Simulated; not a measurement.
Consider SiO2 (Quartz, P3_121), space group P3_121.

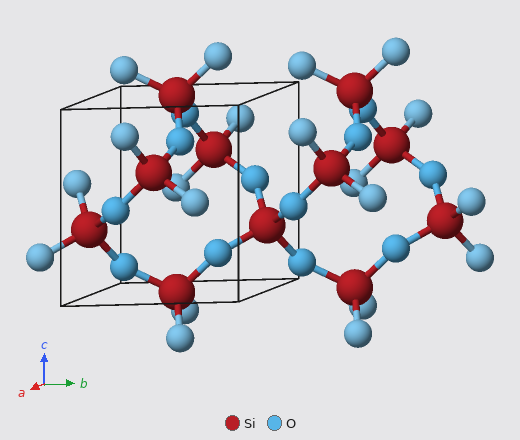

The structure (silicon red, oxygen blue). 1×2×1 cells are drawn. Some periodic images of atoms are drawn too.

```yaml
crystal:
  lattice:
    - [5.02172, 0.00000, 0.00000]
    - [-2.51086, 4.34894, 0.00000]
    - [0.00000, 0.00000, 5.51016]
  atoms:
    - { symbol: Si, position: [0.52338, 0.00000, 0.33333] }
    - { symbol: Si, position: [0.00000, 0.52338, 0.66667] }
    - { symbol: Si, position: [0.47662, 0.47662, 0.00000] }
    - { symbol: O, position: [0.15888, 0.41448, 0.87197] }
    - { symbol: O, position: [0.58552, 0.74440, 0.20531] }
    - { symbol: O, position: [0.25560, 0.84112, 0.53864] }
    - { symbol: O, position: [0.41448, 0.15888, 0.12803] }
    - { symbol: O, position: [0.74440, 0.58552, 0.79469] }
    - { symbol: O, position: [0.84112, 0.25560, 0.46136] }
```

Level of theory: DFT PBE, scalar-relativistic, plane waves, PAW; PAW set soft_1. Run with cutoff 420 eV, 6×6×4 k-mesh, fixed occupations, PAW set soft 1.

Question: Predict the high-frequency dielectric tensor.

With one main axis (trigonal system), two principal values must be equal and the third, along that axis, is free. The principal values of the high-frequency dielectric tensor are 2.43, 2.43 and 2.45.

High-frequency dielectric tensor:

```
2.43 0.00 0.00
0.00 2.43 0.00
0.00 0.00 2.45
```

Run time: 2.9 min on 4 threads of Intel Xeon at 2.50GHz (Skylake/Cascade Lake), shared host (DFPT phonons, PBE, SiO2, 9 atoms, k-mesh 6×6×4, cutoff 420 eV).

[Logs are printed without paths, hosts, clocks, repeated set-up lines and the standing remarks that a program may print on its own settings, such as how far it seeks lower states.]

[Hosts, paths, dates, database ids (printed as entryN), source tags and the programs' standing remarks are cut or masked in the printed files.]
